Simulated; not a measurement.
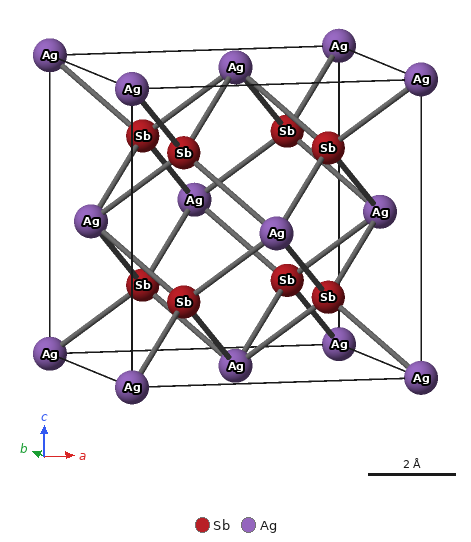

Figure 1. The starting structure (ball-and-stick view of the cell 4 times as large as that of the calculation, set on its symmetry axes, seen slightly off an axis). An atom can appear more than once, as a periodic image.

**AgSb2: geometry relaxation (part 1 of 2)**

AgSb2 (3 atoms in the cell), computed with DFT r2SCAN, scalar-relativistic, plane waves, PAW, no spin polarisation.

The structure was made by swapping elements on the sites of another compound; it need not be a known phase. It belongs to a series of runs on one base structure; here: Au -> Ag on all its sites, cell and atoms relaxed.

## Output
```
Engine: dft, aarch64-unknown-linux-gnu
Pseudopotentials: kind: paw
Pseudopotential: Sb, paw, valence charge 15, recommended cutoff 500 eV (meta_gga), Sb.paw
Pseudopotential: Ag, paw, valence charge 19, recommended cutoff 500 eV (meta_gga), Ag.paw
Functional definition: r2SCAN
  parameter k0 = 0.174
  parameter k1 = 0.065
  parameter a1 = 4.9479
  exchange = r2scan_x(k0 = k0, k1 = k1, a1 = a1)
  correlation = r2scan_c
Crystal: 3 atoms, lattice volume = 83.490 Å³
Basis set: ecut = 500 eV, 2109 PW (Γ), exchange–correlation on 144×144×144 points (64 copies of the dense FFT grid, shifted against one another)
Bands: 30, of which v1, the nominal top of the filled ones, is band 25 counted from 1 (24 counted from 0)
Symmetry: 48 space group operations
Space group: Fm-3m (ITA 225), of the structure as read, at distance tolerance 4.4e-5 Å
k-points: 47 of 1000
Non-local potential: Sb, projectors of the file, l = 0: 2, l = 1: 2, l = 2: 2, l = 3: 2
Non-local potential: Ag, projectors of the file, l = 0: 3, l = 1: 2, l = 2: 2, l = 3: 1
PAW form: soft (Blöchl's): semilocal exchange-correlation on the pseudo side does not see the compensation charge
PAW frozen core: Sb, regenerated for the run's functional (the file was generated under x = pbe(κ = 0.804, μ = 0.2195149727645171), c = pbe(β = 0.06672455060314922))
PAW frozen core: Ag, regenerated for the run's functional (the file was generated under x = pbe(κ = 0.804, μ = 0.2195149727645171), c = pbe(β = 0.06672455060314922))
PAW one-centre angular grid: Sb, 590 points (default); XC on 160 Gauss nodes
PAW one-centre angular grid: Ag, 590 points (default); XC on 160 Gauss nodes
Initial density: superposition of atomic densities (neutral atoms: chi_scale 0, normalization atom), corrected by the library's trained network
Initial wavefunctions: pseudopotential atomic-orbital guess
Functional: x = r2scan, c = r2scan; τ floored in thin density (d = 2e-4 eV/Å³)
SCF iter   1: F=—  HF=-20601.519585 eV  |F-HF|=—  |Δ(HF+E_count)|=         —  Δρ=5.65e-3  dr2=1.88e-2  dr2_τ=1.13e-3  ethr=1.77e-3  ⟨swp⟩=6.8  Hψ=5948  notcnv=0
preconditioner: auto → LDOS  [metal: Δε(μ)=0.058 eV  Ē_g=8.906 eV  σ=0.100 eV  W_gap=0.32  n_scr=14 (ndim 8)  ℏωp=18.6 eV  f_vac=0.052  D(μ)=1.49/eV (n_scr^D=8)  β→1.0]
SCF iter   2: F=—  HF=-20601.523171 eV  |F-HF|=—  |Δ(HF+E_count)|=   3.59e-3  Δρ=2.12e-3  dr2=2.79e-3  dr2_τ=3.42e-4  ethr=3.84e-5  ⟨swp⟩=2.8  Hψ=3032  notcnv=0  defer=13
SCF iter   3: F=—  HF=-20601.522529 eV  |F-HF|=—  |Δ(HF+E_count)|=   6.42e-4  Δρ=7.41e-4  dr2=3.23e-4  dr2_τ=2.10e-5  ethr=5.70e-6  ⟨swp⟩=2.0  Hψ=2512  notcnv=0  defer=17
SCF iter   4: F=—  HF=-20601.522463 eV  |F-HF|=—  |Δ(HF+E_count)|=   6.67e-5  Δρ=1.40e-4  dr2=1.24e-5  dr2_τ=5.90e-7  ethr=6.58e-7  ⟨swp⟩=2.0  Hψ=2406  notcnv=0  defer=17
SCF iter   5: F=—  HF=-20601.522464 eV  |F-HF|=—  |Δ(HF+E_count)|=   1.31e-6  Δρ=2.83e-5  dr2=5.28e-7  dr2_τ=1.36e-8  ethr=2.53e-8  ⟨swp⟩=2.0  Hψ=2513  notcnv=0  defer=17
SCF iter   6: F=-20601.522464 eV  HF=-20601.522464 eV  |F-HF|=4.53e-9  |Δ(HF+E_count)|=   5.38e-9  Δρ=4.34e-6  dr2=1.78e-8  dr2_τ=1.05e-9  ethr=2.04e-10  ⟨swp⟩=8.9  Hψ=6602  notcnv=0
SCF 1 converged in 6 iterations: F = -20601.522464 eV  dr2 = 1.78e-8
  greatest PAW one-centre occupation: 1.001 electrons in one spin orbital (limit 2), on the Ag atom at site 2 (counted from 0), in its partial waves of l = 1
relax step   1: F+E_penalty+E_count = -20601.52246388 eV  Δ(F+E_penalty+E_count) = +0.000e0 eV  max|allowed force component| = 2.313e-18 eV/Å  Δτ_max = 0.0000 Å  P = -2.490 GPa  Ω = 83.490 Å³  (6 SCF iters, dr2 threshold 1.00e-7 eV, accepted)
Crystal: 3 atoms, lattice volume = 78.069 Å³
Basis set: ecut = 500 eV, 1989 PW (Γ), exchange–correlation on 144×144×144 points (64 copies of the dense FFT grid, shifted against one another)
Initial density: handed on by an earlier stage of this run
Initial wavefunctions: those handed on with the density
iter 1 solved again at ethr=5.55e-5 eV; its pass at ethr=3.10e-3 eV (dr2=2.72e-2 eV) is discarded
SCF iter   1: F=—  HF=-20601.334853 eV  |F-HF|=—  |Δ(HF+E_count)|=         —  Δρ=5.59e-3  dr2=2.80e-2  dr2_τ=1.30e-1  ethr=5.55e-5  ⟨swp⟩=1.1  Hψ=7029  notcnv=0
preconditioner: auto → LDOS  [metal: Δε(μ)=0.047 eV  Ē_g=9.205 eV  σ=0.100 eV  W_gap=0.26  n_scr=14 (ndim 8)  ℏωp=19.3 eV  f_vac=0.046  D(μ)=1.51/eV (n_scr^D=14)  β→1.0]
SCF iter   2: F=—  HF=-20601.541819 eV  |F-HF|=—  |Δ(HF+E_count)|=   2.07e-1  Δρ=4.87e-3  dr2=1.28e-2  dr2_τ=8.79e-4  ethr=5.55e-5  ⟨swp⟩=2.0  Hψ=2820  notcnv=0
SCF iter   3: F=—  HF=-20601.539297 eV  |F-HF|=—  |Δ(HF+E_count)|=   2.52e-3  Δρ=6.82e-4  dr2=3.38e-4  dr2_τ=2.19e-5  ethr=2.61e-5  ⟨swp⟩=2.0  Hψ=2629  notcnv=0
SCF iter   4: F=—  HF=-20601.539515 eV  |F-HF|=—  |Δ(HF+E_count)|=   2.18e-4  Δρ=1.14e-4  dr2=9.59e-6  dr2_τ=1.39e-6  ethr=6.91e-7  ⟨swp⟩=2.0  Hψ=2563  notcnv=0
SCF iter   5: F=—  HF=-20601.539509 eV  |F-HF|=—  |Δ(HF+E_count)|=   5.56e-6  Δρ=6.11e-5  dr2=1.76e-6  dr2_τ=3.91e-8  ethr=1.96e-8  ⟨swp⟩=2.0  Hψ=2354  notcnv=0
SCF iter   6: F=-20601.539509 eV  HF=-20601.539509 eV  |F-HF|=8.29e-8  |Δ(HF+E_count)|=   3.36e-7  Δρ=1.23e-5  dr2=7.64e-8  dr2_τ=5.23e-9  ethr=6.12e-10  ⟨swp⟩=5.3  Hψ=7178  notcnv=0
SCF 2 converged in 6 iterations: F = -20601.539509 eV  dr2 = 7.64e-8
  greatest PAW one-centre occupation: 1.000 electrons in one spin orbital (limit 2), on the Ag atom at site 2 (counted from 0), in its partial waves of l = 1
relax step   2: F+E_penalty+E_count = -20601.53950895 eV  Δ(F+E_penalty+E_count) = -1.705e-2 eV  max|allowed force component| = 9.252e-18 eV/Å  Δτ_max = 0.0000 Å  P = +1.826 GPa  Ω = 78.069 Å³  energy of the carried Pulay correction = +9.497e-4 eV  (6 SCF iters, dr2 threshold 3.00e-7 eV, accepted)
Crystal: 3 atoms, lattice volume = 80.273 Å³
Basis set: ecut = 500 eV, 2085 PW (Γ), exchange–correlation on 144×144×144 points (64 copies of the dense FFT grid, shifted against one another)
iter 1 solved again at ethr=1.19e-5 eV; its pass at ethr=3.10e-3 eV (dr2=5.81e-3 eV) is discarded
SCF iter   1: F=—  HF=-20601.511612 eV  |F-HF|=—  |Δ(HF+E_count)|=         —  Δρ=2.55e-3  dr2=5.87e-3  dr2_τ=2.34e-2  ethr=1.19e-5  ⟨swp⟩=1.1  Hψ=7552  notcnv=0
preconditioner: auto → LDOS  [metal: Δε(μ)=0.092 eV  Ē_g=9.064 eV  σ=0.100 eV  W_gap=0.48  n_scr=14 (ndim 8)  ℏωp=19.0 eV  f_vac=0.055  D(μ)=1.29/eV (n_scr^D=8)  β→1.0]
SCF iter   2: F=—  HF=-20601.551349 eV  |F-HF|=—  |Δ(HF+E_count)|=   3.97e-2  Δρ=2.72e-3  dr2=4.32e-3  dr2_τ=2.76e-4  ethr=1.19e-5  ⟨swp⟩=2.0  Hψ=2629  notcnv=0
SCF iter   3: F=—  HF=-20601.550333 eV  |F-HF|=—  |Δ(HF+E_count)|=   1.02e-3  Δρ=5.80e-4  dr2=1.97e-4  dr2_τ=9.79e-6  ethr=8.81e-6  ⟨swp⟩=2.0  Hψ=2383  notcnv=0
SCF iter   4: F=—  HF=-20601.550355 eV  |F-HF|=—  |Δ(HF+E_count)|=   2.22e-5  Δρ=1.60e-4  dr2=1.47e-5  dr2_τ=4.62e-7  ethr=4.02e-7  ⟨swp⟩=2.0  Hψ=2565  notcnv=0
SCF iter   5: F=—  HF=-20601.550352 eV  |F-HF|=—  |Δ(HF+E_count)|=   2.72e-6  Δρ=3.83e-5  dr2=8.19e-7  dr2_τ=3.30e-8  ethr=3.00e-8  ⟨swp⟩=2.1  Hψ=2502  notcnv=0
SCF iter   6: F=-20601.550352 eV  HF=-20601.550352 eV  |F-HF|=1.08e-9  |Δ(HF+E_count)|=   8.02e-8  Δρ=6.76e-6  dr2=2.94e-8  dr2_τ=1.53e-9  ethr=6.12e-10  ⟨swp⟩=5.7  Hψ=5639  notcnv=0
SCF 3 converged in 6 iterations: F = -20601.550352 eV  dr2 = 2.94e-8
relax step   3: F+E_penalty+E_count = -20601.55035234 eV  Δ(F+E_penalty+E_count) = -1.084e-2 eV  max|allowed force component| = 1.638e-17 eV/Å  Δτ_max = 0.0000 Å  P = -0.140 GPa  Ω = 80.273 Å³  energy of the carried Pulay correction = +5.558e-4 eV  (6 SCF iters, dr2 threshold 3.00e-7 eV, accepted)
Crystal: 3 atoms, lattice volume = 80.108 Å³
iter 1 solved again at ethr=5.27e-8 eV; its pass at ethr=3.10e-3 eV (dr2=2.58e-5 eV) is discarded
SCF iter   1: F=—  HF=-20601.550245 eV  |F-HF|=—  |Δ(HF+E_count)|=         —  Δρ=1.79e-4  dr2=2.89e-5  dr2_τ=1.26e-4  ethr=5.27e-8  ⟨swp⟩=2.0  Hψ=6768  notcnv=0
preconditioner: auto → LDOS  [metal: Δε(μ)=0.078 eV  Ē_g=9.072 eV  σ=0.100 eV  W_gap=0.41  n_scr=14 (ndim 8)  ℏωp=19.0 eV  f_vac=0.054  D(μ)=1.37/eV (n_scr^D=8)  β→1.0]
SCF iter   2: F=—  HF=-20601.550460 eV  |F-HF|=—  |Δ(HF+E_count)|=   2.14e-4  Δρ=1.83e-4  dr2=1.91e-5  dr2_τ=1.22e-6  ethr=5.27e-8  ⟨swp⟩=2.0  Hψ=2568  notcnv=0
SCF iter   3: F=—  HF=-20601.550455 eV  |F-HF|=—  |Δ(HF+E_count)|=   4.32e-6  Δρ=2.67e-5  dr2=5.03e-7  dr2_τ=2.32e-8  ethr=3.91e-8  ⟨swp⟩=2.0  Hψ=2458  notcnv=0
SCF iter   4: F=-20601.550455 eV  HF=-20601.550455 eV  |F-HF|=2.99e-8  |Δ(HF+E_count)|=   1.69e-7  Δρ=8.48e-6  dr2=4.31e-8  dr2_τ=1.54e-9  ethr=9.95e-11  ⟨swp⟩=3.2  Hψ=5861  notcnv=0
SCF 4 converged in 4 iterations: F = -20601.550455 eV  dr2 = 4.31e-8
relax step   4: F+E_penalty+E_count = -20601.55045533 eV  Δ(F+E_penalty+E_count) = -1.030e-4 eV  max|allowed force component| = 2.332e-17 eV/Å  Δτ_max = 0.0000 Å  P = -0.004 GPa  Ω = 80.108 Å³  energy of the carried Pulay correction = +5.850e-4 eV  (4 SCF iters, dr2 threshold 4.87e-8 eV, accepted)
Initial wavefunctions: pseudopotential atomic-orbital guess (no wavefunctions were taken with the density)
iter 1 solved again at ethr=6.53e-8 eV; its pass at ethr=3.10e-3 eV (dr2=3.20e-5 eV) is discarded
SCF iter   1: F=—  HF=-20601.549927 eV  |F-HF|=—  |Δ(HF+E_count)|=         —  Δρ=6.01e-5  dr2=4.06e-7  dr2_τ=3.72e-6  ethr=6.53e-8  ⟨swp⟩=3.7  Hψ=9516  notcnv=0
preconditioner: auto → LDOS  [metal: Δε(μ)=0.080 eV  Ē_g=9.072 eV  σ=0.100 eV  W_gap=0.42  n_scr=14 (ndim 8)  ℏωp=19.0 eV  f_vac=0.054  D(μ)=1.36/eV (n_scr^D=8)  β→1.0]
SCF iter   2: F=—  HF=-20601.549945 eV  |F-HF|=—  |Δ(HF+E_count)|=   1.86e-5  Δρ=3.55e-6  dr2=1.12e-8  dr2_τ=1.08e-9  ethr=8.29e-10  ⟨swp⟩=2.7  Hψ=2593  notcnv=0
SCF iter   3: F=—  HF=-20601.549945 eV  |F-HF|=—  |Δ(HF+E_count)|=   1.63e-9  Δρ=1.43e-6  dr2=1.38e-9  dr2_τ=2.17e-11  ethr=2.28e-11  ⟨swp⟩=2.0  Hψ=2446  notcnv=0
SCF iter   4: F=—  HF=-20601.549945 eV  |F-HF|=—  |Δ(HF+E_count)|=  4.07e-10  Δρ=5.90e-7  dr2=1.89e-10  dr2_τ=2.28e-11  ethr=2.81e-12  ⟨swp⟩=2.0  Hψ=2539  notcnv=0
SCF iter   5: F=-20601.549945 eV  HF=-20601.549945 eV  |F-HF|=2.18e-11  |Δ(HF+E_count)|=  4.37e-11  Δρ=2.11e-7  dr2=2.41e-11  dr2_τ=8.30e-13  ethr=1.00e-12  ⟨swp⟩=4.9  Hψ=5115  notcnv=0
SCF 5 converged in 5 iterations: F = -20601.549945 eV  dr2 = 2.41e-11
relax step   5: F+E_penalty+E_count = -20601.54994535 eV  Δ(F+E_penalty+E_count) = +5.100e-4 eV  max|allowed force component| = 2.486e-17 eV/Å  Δτ_max = 0.0000 Å  P = -0.010 GPa  Ω = 80.108 Å³  stress off target by 1.03e-2 GPa  SCF on the basis re-selected at this cell (its energy is not comparable with the rows above)  (5 SCF iters)
```

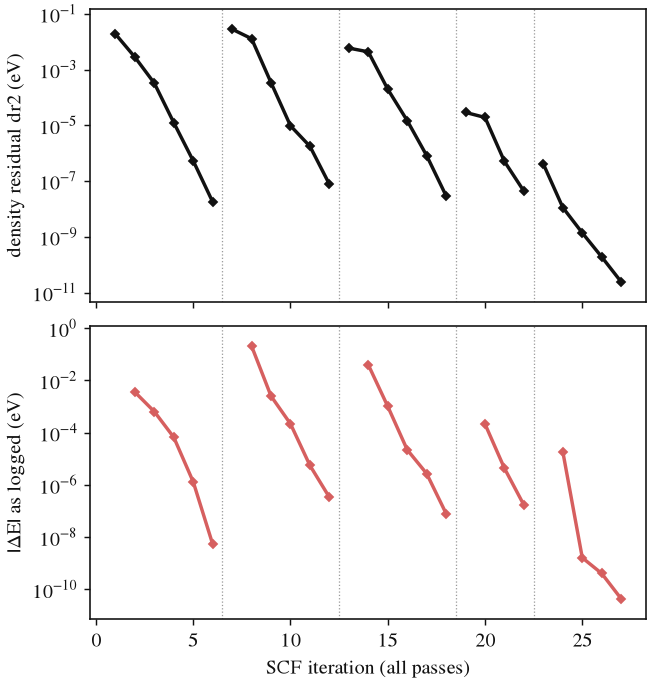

Figure 2. Convergence of the self-consistent field: density residual dr2 and size of the energy change against the SCF iteration. The dotted lines part the SCF passes of the relaxation: geometry steps, rejected trials and re-solves on a re-selected basis. The 5 passes take 4 to 6 iterations each, 27 in all.

The r2SCAN cell relaxation behind this (3 atoms in its input) needed 73 s (wall time) on one thread of Arm Neoverse V1, with a peak memory of 0.61 GiB. Launch command: `dft run input.yaml --threads 1 --pin off --max-ram 2560MiB --backend cpu --events-out ev --progress --plain --runs-dir out`. The host was shared, and the program was a development build.
